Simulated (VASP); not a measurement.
# ZnCu₂SnS₄: electron bands, by element

ZnCu₂SnS₄, tetragonal, space group I4̄2m (No. 121), with a = 5.249 Å and c = 10.495 Å. Calculated in VASP with the LDA functional (8 × 8 × 8 k-points). The size of the dots shows how much of each state lies on each element, as shares of the weight projected on atoms.

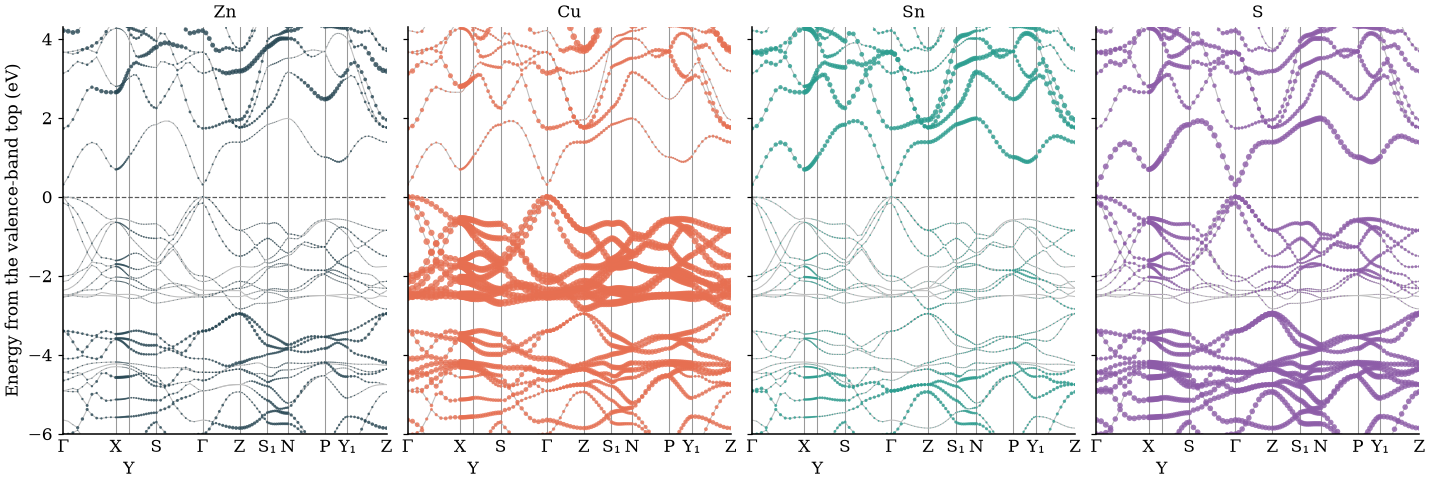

At the valence-band top, at Γ, 54 % of the weight lies on Cu, 41 % on S, 3 % on Zn and 2 % on Sn. At the conduction-band bottom, at Γ, 56 % of the weight lies on S, 23 % on Sn, 13 % on Cu and 8 % on Zn. Both band edges lie at Γ on this path. The smallest gap on the path, 0.31 eV, is a vertical one to within 0.01 eV. Spin–orbit coupling is left out; with Sn in the crystal it would split and shift some of these bands, gaps included.

Run time: 2.6 min on 8 MPI ranks of Intel Xeon Platinum 8259CL at 2.50GHz (Skylake/Cascade Lake), shared host (VASP, SCF and bands, LDA, ZnCu2SnS4, 8 atoms, k-mesh 8×8×8, cutoff 400 eV).
